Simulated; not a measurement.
# HfB4C: a trial structure relaxed

The task: take a trial cell of HfB4C to zero force and stress.

Method: DFT PBE, scalar-relativistic, plane waves, PAW.

### 1 Starting point

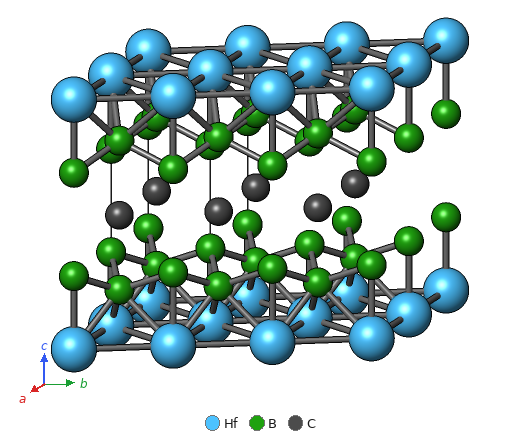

Start, viewed slightly off an axis; hafnium blue, boron green, carbon dark grey. 2×3×1 cells are drawn. Atoms on the faces are drawn again on the opposite ones.

As a file:

```cif
data_structure
_symmetry_space_group_name_H-M 'P-6m2'
_symmetry_Int_Tables_number 187
_cell_length_a 2.9240
_cell_length_b 2.9240
_cell_length_c 7.5328
_cell_angle_alpha 90.000
_cell_angle_beta 90.000
_cell_angle_gamma 120.000
_cell_volume 55.78
loop_
_atom_site_label
_atom_site_type_symbol
_atom_site_symmetry_multiplicity
_atom_site_Wyckoff_symbol
_atom_site_fract_x
_atom_site_fract_y
_atom_site_fract_z
_atom_site_occupancy
Hf1 Hf 1 a 0.00000 0.00000 0.00000 1
B1 B 2 g 0.00000 0.00000 0.70717 1
B2 B 2 i 0.66667 0.33333 0.79860 1
C1 C 1 f 0.66667 0.33333 0.50000 1
```

A structure generator made this guess: species swapped into a database cell of B4OsW (P-6m2, No. 187), with Hf on the Os sites and C on the W sites. The dimensions are guesses.

### 2 A first look at the guess

input.yaml

```yaml
crystal:
  lattice:
    - [2.92402177, 0.0, 0.0]
    - [-1.46201089, 2.53227714, 0.0]
    - [0.0, 0.0, 7.53283363]
  atoms:
    - { symbol: Hf, position: [0.0, 0.0, 0.0] }
    - { symbol: B, position: [0.0, 0.0, 0.70716912] }
    - { symbol: B, position: [0.66666667, 0.33333333, 0.79860198] }
    - { symbol: B, position: [0.66666667, 0.33333333, 0.20139802] }
    - { symbol: B, position: [0.0, 0.0, 0.29283088] }
    - { symbol: C, position: [0.66666667, 0.33333333, 0.5] }
basis:
  ecutwfc: 420
kpoints:
  mp_grid: { grid: [6, 6, 2] }
hamiltonian:
  xc: pbe
scf:
  occupations: { method: gaussian, width: 0.1 }
  lower_state_search: "off"
output:
  forces: true
  stress: true
  eigenvalues: true
```

On the command line:

```console
$ dft run input.yaml --threads 1 --pin off --max-ram 2560MiB --backend cpu --events-out ev --progress --plain --runs-dir out
```

What it wrote, cut to the lines that bear on the results:

```text
Warning: RAYON_NUM_THREADS=1 ignored (pool sized by the plan → 1); use --threads N
[...]
Pseudopotentials: kind: paw
Pseudopotential: Hf, paw, valence charge 26, recommended cutoff 420 eV (normal), Hf.paw
Pseudopotential: B, paw, valence charge 3, recommended cutoff 420 eV (normal), B.paw
Pseudopotential: C, paw, valence charge 4, recommended cutoff 420 eV (normal), C.paw
Functional definition: PBE
[...]
Crystal: 6 atoms, lattice volume = 55.776 Å³
Basis set: ecut = 420 eV, 1081 PW (Γ), exchange–correlation on 40×40×108 points (8 copies of the dense FFT grid, shifted against one another)
Bands: 27, of which v1, the nominal top of the filled ones, is band 21 counted from 1 (20 counted from 0)
Symmetry: 12 space group operations
[...]
Free energy (F): -16588.291162 eV
[...]
E sigma→0 (E₀):  -16588.279867 eV
Entropy (-TS):   -0.022590 eV (-3.765 meV/atom)
Fermi energy:    13.809982 eV
[...]
--- Forces (eV/Å), atoms counted from 1 ---
  atom   1  Hf    -0.00000000     0.00000000     0.00000000
  atom   2  B     -0.00000000     0.00000000    -1.45622114
  atom   3  B      0.00000000    -0.00000000    -4.83736058
  atom   4  B      0.00000000    -0.00000000     4.83736058
  atom   5  B     -0.00000000     0.00000000     1.45622114
  atom   6  C      0.00000000    -0.00000000     0.00000000
[...]
--- Stress (GPa, compression-positive) ---
       27.342541      -0.000000       0.000000
       -0.000000      27.342541       0.000000
        0.000000       0.000000     -16.378607
  P = ⅓ Tr σ = 12.7688 GPa (127.688 kbar)
--- Band table (eV; the first three rows and the last of 14) ---
[... band rows left out ...]
[...]
```

Run time: 2.2 s. Hardware: 1 thread of Intel Xeon at 2.70GHz, shared host; peak memory 0.33 GiB.

Read-out: pressure 12.8 GPa, largest force 4.84 eV/Å, gap on this mesh none (metal). A cheap, loose relaxation comes first.

### 3 A loose first relaxation

Changes to input.yaml since step 2:

```diff
@@ -25 +25,6 @@
   eigenvalues: true
+relax:
+  adjacent_minimum: "off"
+  f_tol: 0.04
+  max_steps: 70
+  cell: { stress_tol: 0.4 }
```

On the command line:

```console
$ dft run input.yaml --threads 1 --pin off --max-ram 2560MiB --backend cpu --events-out ev --progress --plain --runs-dir out
```

What it wrote:

```text
Warning: RAYON_NUM_THREADS=1 ignored (pool sized by the plan → 1); use --threads N
Engine: dft, x86_64-unknown-linux-gnu
[... 5 set-up lines as earlier in the session ...]
  parameter kappa = 0.804
  parameter beta = 0.06672455060314922
  exchange = pbe_x(kappa = kappa, mu = beta*pi^2/3)
  correlation = pbe_c(beta = beta)
Crystal: 6 atoms, lattice volume = 55.776 Å³
Basis set: ecut = 420 eV, 1081 PW (Γ), exchange–correlation on 40×40×108 points (8 copies of the dense FFT grid, shifted against one another)
Bands: 27, of which v1, the nominal top of the filled ones, is band 21 counted from 1 (20 counted from 0)
[... 1 set-up line as earlier in the session ...]
Space group: P-6m2 (ITA 187), of the structure as read, at distance tolerance 3.8e-5 Å
k-points: 14 of 72 (time reversal used)
Non-local potential: Hf, projectors of the file, l = 0: 3, l = 1: 2, l = 2: 2, l = 3: 3
Non-local potential: B, projectors of the file, l = 0: 2, l = 1: 2, l = 2: 1
Non-local potential: C, projectors of the file, l = 0: 2, l = 1: 2, l = 2: 1
PAW form: soft (Blöchl's): semilocal exchange-correlation on the pseudo side does not see the compensation charge
PAW one-centre angular grid: Hf, 590 points (default); XC on 64 Gauss nodes
PAW one-centre angular grid: B, 110 points (default); XC on 64 Gauss nodes
PAW one-centre angular grid: C, 110 points (default); XC on 64 Gauss nodes
Initial density: superposition of atomic densities (neutral atoms: chi_scale 0, normalization atom), corrected by the library's trained network
Initial wavefunctions: pseudopotential atomic-orbital guess
Functional: x = pbe(κ = 0.804, μ = 0.2195149727645171), c = pbe(β = 0.06672455060314922)
SCF iter   1: F=—  HF=-16588.315388 eV  |F-HF|=—  |Δ(HF+E_count)|=         —  Δρ=1.30e-2  dr2=3.56e-1  ethr=1.77e-3  ⟨swp⟩=5.4  Hψ=1469  notcnv=0
preconditioner: auto → Kerker (q_TF=auto, 2.602 Å⁻¹)  [metal: Δε(μ)=0.063 eV  Ē_g=13.588 eV  σ=0.100 eV  W_gap=0.34  n_scr=12 (ndim 8)  ℏωp=31.4 eV  f_vac=0.000  D(μ)=5.45/eV (n_scr^D=64)]
SCF iter   2: F=—  HF=-16588.299237 eV  |F-HF|=—  |Δ(HF+E_count)|=   1.62e-2  Δρ=7.27e-3  dr2=1.07e-1  ethr=8.48e-4  ⟨swp⟩=1.0  Hψ=490  notcnv=0  defer=1
SCF iter   3: F=—  HF=-16588.293128 eV  |F-HF|=—  |Δ(HF+E_count)|=   6.11e-3  Δρ=1.63e-3  dr2=2.58e-3  ethr=2.54e-4  ⟨swp⟩=1.2  Hψ=402  notcnv=0  defer=1
SCF iter   4: F=—  HF=-16588.291169 eV  |F-HF|=—  |Δ(HF+E_count)|=   1.96e-3  Δρ=9.18e-4  dr2=4.51e-4  ethr=6.15e-6  ⟨swp⟩=2.1  Hψ=651  notcnv=0  defer=1
SCF iter   5: F=—  HF=-16588.291153 eV  |F-HF|=—  |Δ(HF+E_count)|=   1.61e-5  Δρ=1.71e-4  dr2=1.95e-5  ethr=1.07e-6  ⟨swp⟩=2.6  Hψ=627  notcnv=0  defer=1
SCF iter   6: F=—  HF=-16588.291161 eV  |F-HF|=—  |Δ(HF+E_count)|=   7.81e-6  Δρ=6.23e-5  dr2=3.73e-6  ethr=4.64e-8  ⟨swp⟩=2.1  Hψ=601  notcnv=0  defer=2
SCF iter   7: F=—  HF=-16588.291162 eV  |F-HF|=—  |Δ(HF+E_count)|=   8.15e-7  Δρ=1.53e-5  dr2=2.06e-7  ethr=8.88e-9  ⟨swp⟩=2.0  Hψ=625  notcnv=0  defer=2
SCF iter   8: F=-16588.291162 eV  HF=-16588.291162 eV  |F-HF|=1.64e-8  |Δ(HF+E_count)|=   7.05e-8  Δρ=4.59e-6  dr2=1.06e-8  ethr=2.38e-10  ⟨swp⟩=9.2  Hψ=1621  notcnv=0
SCF 1 converged in 8 iterations: F = -16588.291162 eV  dr2 = 1.06e-8
relax step   1: F+E_penalty+E_count = -16588.29116194 eV  Δ(F+E_penalty+E_count) = +0.000e0 eV  max|allowed force component| = 4.837e0 eV/Å  Δτ_max = 0.0000 Å  P = +12.769 GPa  Ω = 55.776 Å³  (8 SCF iters, dr2 threshold 1.00e-7 eV, accepted)
Crystal: 6 atoms, lattice volume = 57.136 Å³
Basis set: ecut = 420 eV, 1093 PW (Γ), exchange–correlation on 40×40×108 points (8 copies of the dense FFT grid, shifted against one another)
Initial density: handed on by an earlier stage of this run
Initial wavefunctions: those handed on with the density
SCF iter   1: F=—  HF=-16591.419030 eV  |F-HF|=—  |Δ(HF+E_count)|=         —  Δρ=3.19e-2  dr2=2.79e0  ethr=3.10e-3  ⟨swp⟩=8.9  Hψ=1845  notcnv=0
preconditioner: auto → Resta (q_TF=auto, 2.592 Å⁻¹)  ε∞=6.0  [insulator: Δε(μ)=0.128 eV  Ē_g=13.933 eV  σ=0.100 eV  W_gap=0.63  n_scr=22 (ndim 8)  ℏωp=31.1 eV  f_vac=0.000  D(μ)=2.75/eV (n_scr^D=24)  ε∞_Penn≈6.0]
SCF iter   2: F=—  HF=-16591.167526 eV  |F-HF|=—  |Δ(HF+E_count)|=   2.52e-1  Δρ=1.38e-2  dr2=2.34e-1  ethr=3.10e-3  ⟨swp⟩=2.1  Hψ=547  notcnv=0  defer=7
preconditioner: auto → Kerker (q_TF=auto, 2.592 Å⁻¹)  [metal: Δε(μ)=0.039 eV  Ē_g=14.135 eV  σ=0.100 eV  W_gap=0.21  n_scr=22 (ndim 8)  ℏωp=31.1 eV  f_vac=0.000  D(μ)=2.94/eV (n_scr^D=36)]
SCF iter   3: F=—  HF=-16591.145886 eV  |F-HF|=—  |Δ(HF+E_count)|=   2.16e-2  Δρ=6.05e-3  dr2=2.26e-2  ethr=5.58e-4  ⟨swp⟩=2.1  Hψ=668  notcnv=0  defer=15
SCF iter   4: F=—  HF=-16591.129206 eV  |F-HF|=—  |Δ(HF+E_count)|=   1.67e-2  Δρ=4.08e-3  dr2=1.33e-2  ethr=5.37e-5  ⟨swp⟩=2.2  Hψ=652  notcnv=0  defer=15
SCF iter   5: F=—  HF=-16591.127386 eV  |F-HF|=—  |Δ(HF+E_count)|=   1.82e-3  Δρ=1.02e-3  dr2=6.70e-4  ethr=3.17e-5  ⟨swp⟩=2.1  Hψ=597  notcnv=0  defer=15
SCF iter   6: F=—  HF=-16591.126713 eV  |F-HF|=—  |Δ(HF+E_count)|=   6.73e-4  Δρ=3.44e-4  dr2=9.09e-5  ethr=1.59e-6  ⟨swp⟩=2.7  Hψ=748  notcnv=0  defer=15
SCF iter   7: F=—  HF=-16591.126661 eV  |F-HF|=—  |Δ(HF+E_count)|=   5.20e-5  Δρ=9.87e-5  dr2=7.65e-6  ethr=2.16e-7  ⟨swp⟩=2.0  Hψ=664  notcnv=0  defer=16
SCF iter   8: F=—  HF=-16591.126660 eV  |F-HF|=—  |Δ(HF+E_count)|=   7.34e-7  Δρ=2.63e-5  dr2=4.18e-7  ethr=1.43e-9  ⟨swp⟩=10.1  Hψ=2252  notcnv=0
SCF iter   9: F=—  HF=-16591.126661 eV  |F-HF|=—  |Δ(HF+E_count)|=   2.92e-7  Δρ=1.50e-5  dr2=8.46e-8  ethr=9.95e-10  ⟨swp⟩=4.7  Hψ=1426  notcnv=0
SCF iter  10: F=-16591.126660 eV  HF=-16591.126660 eV  |F-HF|=4.78e-9  |Δ(HF+E_count)|=   3.26e-7  Δρ=2.05e-6  dr2=2.50e-9  ethr=2.01e-10  ⟨swp⟩=5.4  Hψ=1534  notcnv=0
the search or the solves at the SCF's close seem to have found levels that the self-consistency loop had missed (the run counts 1). By its estimate they hold under 1e-12 electrons; where the run keeps them, the occupations were computed again with them
SCF 2 converged in 10 iterations: F = -16591.126660 eV  dr2 = 2.50e-9
relax step   2: F+E_penalty+E_count = -16591.12666034 eV  Δ(F+E_penalty+E_count) = -2.835e0 eV  max|allowed force component| = 4.078e0 eV/Å  Δτ_max = 0.1948 Å  P = -6.261 GPa  Ω = 57.136 Å³  energy of the carried Pulay correction = -2.485e-3 eV  (10 SCF iters, dr2 threshold 6.00e-7 eV, accepted)
Crystal: 6 atoms, lattice volume = 55.245 Å³
Basis set: ecut = 420 eV, 1079 PW (Γ), exchange–correlation on 40×40×108 points (8 copies of the dense FFT grid, shifted against one another)
iter 1 solved again at ethr=7.15e-4 eV; its pass at ethr=3.10e-3 eV (dr2=3.00e-1 eV) is discarded
SCF iter   1: F=—  HF=-16593.319747 eV  |F-HF|=—  |Δ(HF+E_count)|=         —  Δρ=2.31e-2  dr2=3.07e-1  ethr=7.15e-4  ⟨swp⟩=1.6  Hψ=2674  notcnv=0
preconditioner: auto → Kerker (q_TF=auto, 2.606 Å⁻¹)  [metal: Δε(μ)=0.048 eV  Ē_g=14.693 eV  σ=0.100 eV  W_gap=0.26  n_scr=22 (ndim 8)  ℏωp=31.6 eV  f_vac=0.000  D(μ)=3.41/eV (n_scr^D=36)]
SCF iter   2: F=—  HF=-16593.257735 eV  |F-HF|=—  |Δ(HF+E_count)|=   6.20e-2  Δρ=1.42e-2  dr2=1.16e-1  ethr=7.15e-4  ⟨swp⟩=2.1  Hψ=474  notcnv=0
SCF iter   3: F=—  HF=-16593.223826 eV  |F-HF|=—  |Δ(HF+E_count)|=   3.39e-2  Δρ=2.48e-3  dr2=8.82e-3  ethr=2.76e-4  ⟨swp⟩=2.1  Hψ=705  notcnv=0
SCF iter   4: F=—  HF=-16593.224645 eV  |F-HF|=—  |Δ(HF+E_count)|=   8.19e-4  Δρ=1.63e-3  dr2=3.94e-3  ethr=2.10e-5  ⟨swp⟩=3.0  Hψ=854  notcnv=0  defer=1
SCF iter   5: F=—  HF=-16593.223070 eV  |F-HF|=—  |Δ(HF+E_count)|=   1.58e-3  Δρ=8.96e-4  dr2=7.79e-4  ethr=9.38e-6  ⟨swp⟩=2.2  Hψ=669  notcnv=0  defer=1
SCF iter   6: F=—  HF=-16593.223091 eV  |F-HF|=—  |Δ(HF+E_count)|=   2.12e-5  Δρ=3.00e-4  dr2=8.63e-5  ethr=1.85e-6  ⟨swp⟩=2.0  Hψ=624  notcnv=0  defer=1
SCF iter   7: F=—  HF=-16593.223076 eV  |F-HF|=—  |Δ(HF+E_count)|=   1.49e-5  Δρ=5.94e-5  dr2=1.87e-6  ethr=2.06e-7  ⟨swp⟩=2.0  Hψ=629  notcnv=0  defer=1
SCF iter   8: F=-16593.223077 eV  HF=-16593.223077 eV  |F-HF|=1.37e-7  |Δ(HF+E_count)|=   1.03e-6  Δρ=1.71e-5  dr2=1.31e-7  ethr=1.43e-9  ⟨swp⟩=8.8  Hψ=2149  notcnv=0
SCF 3 converged in 8 iterations: F = -16593.223077 eV  dr2 = 1.31e-7
relax step   3: F+E_penalty+E_count = -16593.22307699 eV  Δ(F+E_penalty+E_count) = -2.096e0 eV  max|allowed force component| = 2.735e0 eV/Å  Δτ_max = 0.1738 Å  P = -6.876 GPa  Ω = 55.245 Å³  energy of the carried Pulay correction = +9.879e-4 eV  (8 SCF iters, dr2 threshold 6.00e-7 eV, accepted)
[... 14 lines left out ...]
relax step   4: F+E_penalty+E_count = -16593.65278944 eV  Δ(F+E_penalty+E_count) = -4.297e-1 eV  max|allowed force component| = 2.232e0 eV/Å  Δτ_max = 0.1949 Å  P = +12.301 GPa  Ω = 52.239 Å³  energy of the carried Pulay correction = +6.759e-3 eV  (9 SCF iters, dr2 threshold 6.00e-7 eV, accepted)
[... 13 lines left out ...]
relax step   5: F+E_penalty+E_count = -16593.87460944 eV  Δ(F+E_penalty+E_count) = -2.218e-1 eV  max|allowed force component| = 1.840e-1 eV/Å  Δτ_max = 0.0750 Å  P = -1.243 GPa  Ω = 53.661 Å³  energy of the carried Pulay correction = +3.989e-3 eV  (8 SCF iters, dr2 threshold 6.00e-7 eV, accepted)
[... 10 lines left out ...]
relax step   6: F+E_penalty+E_count = -16593.87881589 eV  Δ(F+E_penalty+E_count) = -4.206e-3 eV  max|allowed force component| = 4.847e-3 eV/Å  Δτ_max = 0.0132 Å  P = -0.166 GPa  Ω = 53.412 Å³  energy of the carried Pulay correction = +4.468e-3 eV  (6 SCF iters, dr2 threshold 6.00e-7 eV, accepted)
Basis set: ecut = 420 eV, 1019 PW (Γ), exchange–correlation on 48×48×90 points (8 copies of the dense FFT grid, shifted against one another)
Initial wavefunctions: pseudopotential atomic-orbital guess (no wavefunctions were taken with the density)
iter 1 solved again at ethr=4.99e-8 eV; its pass at ethr=3.10e-3 eV (dr2=2.09e-5 eV) is discarded
SCF iter   1: F=—  HF=-16593.881625 eV  |F-HF|=—  |Δ(HF+E_count)|=         —  Δρ=3.06e-4  dr2=5.72e-6  ethr=4.99e-8  ⟨swp⟩=3.5  Hψ=2466  notcnv=0
preconditioner: auto → Resta (q_TF=auto, 2.621 Å⁻¹)  ε∞=5.5  [insulator: Δε(μ)=0.129 eV  Ē_g=15.210 eV  σ=0.100 eV  W_gap=0.63  n_scr=22 (ndim 8)  ℏωp=32.1 eV  f_vac=0.000  D(μ)=2.35/eV (n_scr^D=22)  ε∞_Penn≈5.5]
SCF iter   2: F=—  HF=-16593.881643 eV  |F-HF|=—  |Δ(HF+E_count)|=   1.80e-5  Δρ=1.66e-4  dr2=1.85e-6  ethr=1.36e-8  ⟨swp⟩=2.4  Hψ=648  notcnv=0
SCF iter   3: F=—  HF=-16593.881650 eV  |F-HF|=—  |Δ(HF+E_count)|=   6.73e-6  Δρ=5.60e-5  dr2=3.36e-7  ethr=4.40e-9  ⟨swp⟩=2.1  Hψ=622  notcnv=0
SCF iter   4: F=—  HF=-16593.881650 eV  |F-HF|=—  |Δ(HF+E_count)|=   8.07e-7  Δρ=8.89e-6  dr2=4.05e-8  ethr=8.00e-10  ⟨swp⟩=2.0  Hψ=616  notcnv=0
SCF iter   5: F=—  HF=-16593.881650 eV  |F-HF|=—  |Δ(HF+E_count)|=   1.55e-8  Δρ=3.40e-6  dr2=5.72e-9  ethr=9.65e-11  ⟨swp⟩=2.6  Hψ=612  notcnv=0
SCF iter   6: F=-16593.881651 eV  HF=-16593.881651 eV  |F-HF|=1.60e-10  |Δ(HF+E_count)|=   6.06e-9  Δρ=7.84e-7  dr2=3.91e-10  ethr=9.14e-12  ⟨swp⟩=4.6  Hψ=1382  notcnv=0
SCF 7 converged in 6 iterations: F = -16593.881651 eV  dr2 = 3.91e-10
relax step   7: F+E_penalty+E_count = -16593.88165051 eV  Δ(F+E_penalty+E_count) = -2.835e-3 eV  max|allowed force component| = 5.921e-3 eV/Å  Δτ_max = 0.0000 Å  P = -0.172 GPa  Ω = 53.412 Å³  stress off target by 2.66e-1 GPa  SCF on the basis re-selected at this cell (its energy is not comparable with the rows above)  (6 SCF iters)
basis re-selected at this cell: Δ(F+E_penalty+E_count) = -2.835e-3 eV, ΔP = -0.006 GPa vs the last step (what re-selecting the basis moved, of the pressure what is left beyond the Pulay correction that the steps carried, after the strain that the cell walked since its last selection, with what the two solves' SCF thresholds leave and, on support functions, any second-order correction that the steps lacked; it is no measure of the basis error at this ecutwfc). The dense FFT grid was sized anew with the basis: this SCF ran on 24×24×45 points, the steps before it on 20×20×54, so part of this shift can come from that change (see relax.cell in the input reference). This SCF's stress stands 2.66e-1 GPa from its target on what of the cell is left free (relax.cell.stress_tol is 4.00e-1 GPa) and its largest allowed force component is 5.92e-3 eV/Å (relax.f_tol is 4.00e-2 eV/Å): within both
SCF converged after 6 iterations
Free energy (F): -16593.881651 eV
Harris-Foulkes:  -16593.881651 eV  (|F-HF|=1.60e-10)
Internal energy: -16593.869918 eV  (E = F + TS)
E sigma→0 (E₀):  -16593.875784 eV
Entropy (-TS):   -0.011733 eV (-1.955 meV/atom)
Fermi energy:    15.282739 eV
--- Per-component energies (eV) ---
  E_band       = 56.911856
  E_kinetic    = 709.923162
  E_local      = -7259.204734  (includes V_loc(G=0)·N_el)
  E_nonlocal   = -1171.530053
  E_hartree    = 3426.998009
  E_xc         = -477.898153
  E_vxc        = -480.257240  (∫ρ·V_xc dr)
  E_paw        = -7341.518069  (= ΣΔE_a)
  E_vpaw       = 1403.985087  (= ΣTr[D̂ρ^β])
  E_aug_tail   = -0.000008  (compensation charges beyond the density's cutoff)
  E_ewald      = -4480.640074
  E_smearing   = -0.011733  (= −TS)
  E_closure    = 0.000000  (closes the sum)
  Σ components = -16593.881651   (vs F -16593.881651, Δ=0.00e0)
--- Forces (eV/Å), atoms counted from 1 ---
  atom   1  Hf    -0.00000000    -0.00000000     0.00000000
  atom   2  B      0.00000000     0.00000000     0.00471617
  atom   3  B     -0.00000000    -0.00000000    -0.00592110
  atom   4  B     -0.00000000    -0.00000000     0.00592110
  atom   5  B      0.00000000     0.00000000    -0.00471617
  atom   6  C     -0.00000000    -0.00000000     0.00000000
  max |Σ_I F_I| component: 1.02e-16 eV/Å
--- Stress (GPa, compression-positive) ---
       -0.125001      -0.000000       0.000000
       -0.000000      -0.125001       0.000000
        0.000000       0.000000      -0.266114
  P = ⅓ Tr σ = -0.1720 GPa (-1.720 kbar)
--- Band table (eV; the first three rows and the last of 14) ---
  k-point 0: bands = ["-45.7140", "-14.6446", "-14.0353", "-14.0353", "-2.4868", "2.4986", "4.2617", "4.3507", "4.3507", "4.3579", "4.3993", "4.4032", "4.4032", "5.7981", "10.9424", "11.1623", "11.1623", "11.7334", "14.9896", "14.9896", "15.1291", "16.7858", "16.7858", "18.2868", "18.2868", "20.1217", "20.9693"]
  k-point 1: bands = ["-45.7140", "-14.6450", "-14.0353", "-14.0353", "-2.4134", "1.9641", "4.2663", "4.3506", "4.3506", "4.3516", "4.3993", "4.4036", "4.4036", "8.0656", "8.0953", "11.1201", "11.1201", "12.8205", "15.0956", "15.1127", "15.1127", "17.5110", "17.5110", "17.5183", "17.5183", "19.3435", "20.2065"]
  k-point 2: bands = ["-45.6962", "-14.6009", "-14.2839", "-14.0908", "-2.0643", "2.8474", "4.2841", "4.3446", "4.3603", "4.3695", "4.3742", "4.3882", "4.4010", "6.3452", "8.9136", "10.5056", "10.7548", "12.3598", "13.1964", "14.1729", "15.2253", "16.5688", "17.5103", "18.3495", "19.1427", "19.9770", "20.9916"]
  k-point 13: bands = ["-45.6334", "-14.7105", "-14.6829", "-14.4455", "0.6084", "4.2150", "4.2954", "4.3343", "4.3529", "4.3621", "4.3678", "4.3692", "4.4761", "5.1467", "6.3118", "7.7802", "10.1528", "10.6881", "11.9401", "12.1037", "13.6921", "16.3953", "18.6011", "19.4007", "20.0721", "20.4935", "21.2626"]
--- Relaxed structure (6 steps of the walk, 6 accepted, 1 SCFs on fresh bases) ---
  F+E_penalty+E_count = -16593.88165051 eV   max|allowed force component| = 5.921e-3 eV/Å   (the final SCF, on the basis selected at the relaxed cell)
  cell:  # Å, volume = 53.4123 Å³
    - [3.0430253800555516, 3.004238063905773e-9, 0.0]
    - [-1.5215126926295222, 2.635337281986785, 0.0]
    - [0.0, 0.0, 6.66039176846352]
  atoms:
    - { symbol: Hf, position: [1.8503717008154225e-17, -1.850371700815423e-17, 3.1856548628362353e-18] }
    - { symbol: B, position: [1.8503717008154225e-17, -1.8503717008154225e-17, 0.6509260442187239] }
    - { symbol: B, position: [0.6666666666666667, 0.3333333333333334, 0.732907660865229] }
    - { symbol: B, position: [0.6666666666666667, 0.3333333333333334, 0.26709233913477115] }
    - { symbol: B, position: [1.8503717008154225e-17, -1.8503717008154225e-17, 0.34907395578127626] }
    - { symbol: C, position: [0.6666666666666667, 0.3333333333333334, 0.5] }
```

Wall time 19 s (1 thread of Intel Xeon at 2.70GHz, shared host); peak memory 0.35 GiB.

Relaxation path:

```
step  energy from step 1 (eV/cell)  largest force component (eV/Å)  pressure (GPa)  volume (Å³)
   1                        0.0000                          4.8374           12.77        55.78
   2                       -2.8355                          4.0780           -6.26        57.14
   3                       -4.9319                          2.7345           -6.88        55.24
   4                       -5.3616                          2.2315           12.30        52.24
   5                       -5.5834                          0.1840           -1.24        53.66
   6                       -5.5877                          0.0048           -0.17        53.41
   7                       -5.5905                          0.0059           -0.17        53.41
```

Step 1 is the start. Step 7 repeats the geometry before it on a plane-wave basis chosen anew for that cell, so its energy need not be comparable with the rows above.

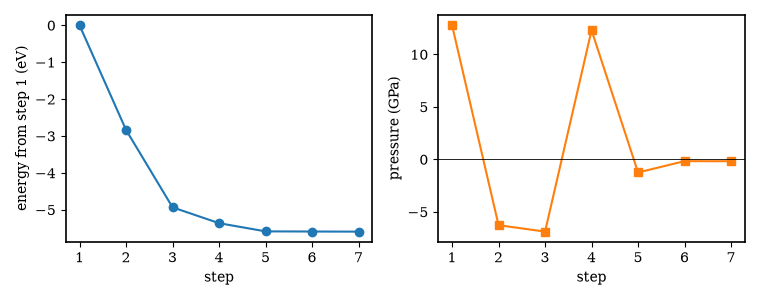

Energy and pressure along the relaxation.

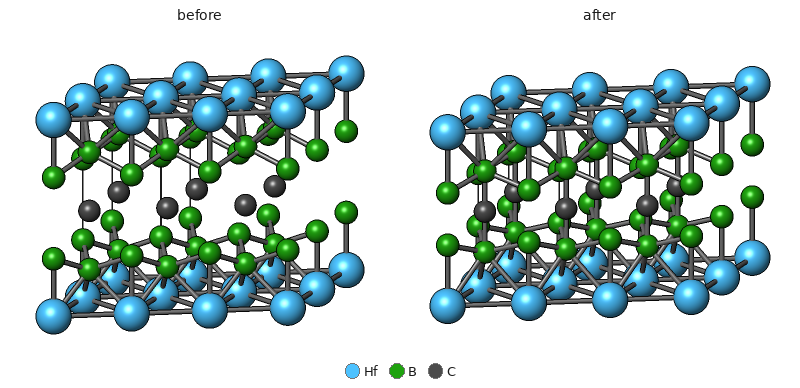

The structure before (left) and after (right) the relaxation, drawn at the same scale.

|  | before | after | change |
| --- | --- | --- | --- |
| a (Å) | 2.924 | 3.043 | +4.1 % |
| b (Å) | 2.924 | 3.043 | +4.1 % |
| c (Å) | 7.533 | 6.660 | -11.6 % |
| volume (Å³/atom) | 9.30 | 8.90 | -4.2 % |
| shortest distance (Å) | 1.823 | 1.551 | -14.9 % |
| space group (0.01 Å) | P-6m2 | P-6m2 | same |

Forces and stress were held to the start's 12 operations: a distortion of lower symmetry was not tested.

(Part 1 of 4 ends here.)
